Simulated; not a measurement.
# Computed EPR of S₂⁻ on a Cl site in LiCl

Density-functional theory (PBE) gave the hyperfine couplings of this centre in LiCl (spin 1/2), and a spin Hamiltonian with them the powder spectrum at 9.3 GHz, with a chosen line width of 1 mT. Nothing here is fitted to an experiment.

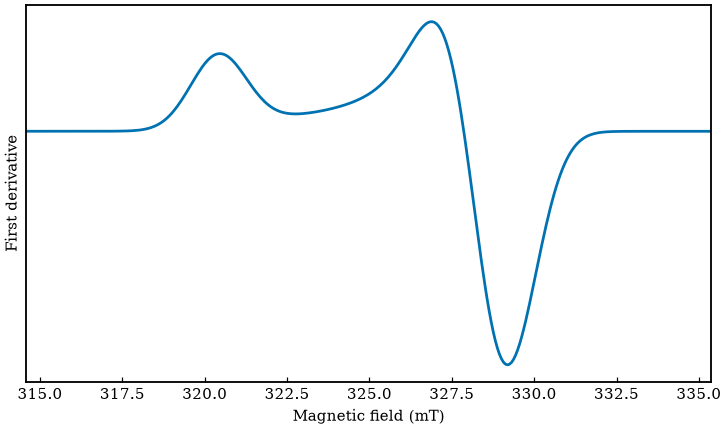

```
nucleus  number  abundance (%)  A_iso (MHz)  principal values (MHz)
    ³³S       2           0.76          4.2       −34.7, 23.0, 24.4
    ⁷Li       6          92.41          8.1          6.7, 6.7, 11.0
```

The strongest coupling in the table to an abundant isotope is that of six ⁷Li nuclei: 7 to 11 MHz depending on the direction of the field, up to 0.386 mT. By itself it splits the signal into 19 lines. The line width of 1 mT is larger than such a step. Because g depends on direction (from 2.022 to 2.074), the signal would spread from 320.4 to 328.6 mT even without any nuclei. The g shifts come from orbital moments inside spheres around the atoms. The cell has 17 atoms, which puts neighbouring centres 7.3 Å apart. That is far more crowded than in a dilute crystal. Atoms that lie as near to a neighbouring centre as to this one are left out, among them all Cl atoms, whose nuclei therefore don't show.

Wall times in the study that this comes from, which may hold more runs than are used here (Li8S2Cl7, 17 atoms, k-mesh 2×2×2), on shared hosts:

| program | run | level | cutoff | hardware | wall time |
| --- | --- | --- | --- | --- | --- |
| unnamed code | relaxation of atoms | PBE, spin-polarised | 420 eV | 4 threads of Arm Neoverse V1 | 14 s |
| unnamed code | SCF | PBE, spin-polarised | 420 eV | 4 threads of Arm Neoverse V1 | 5.6 s |
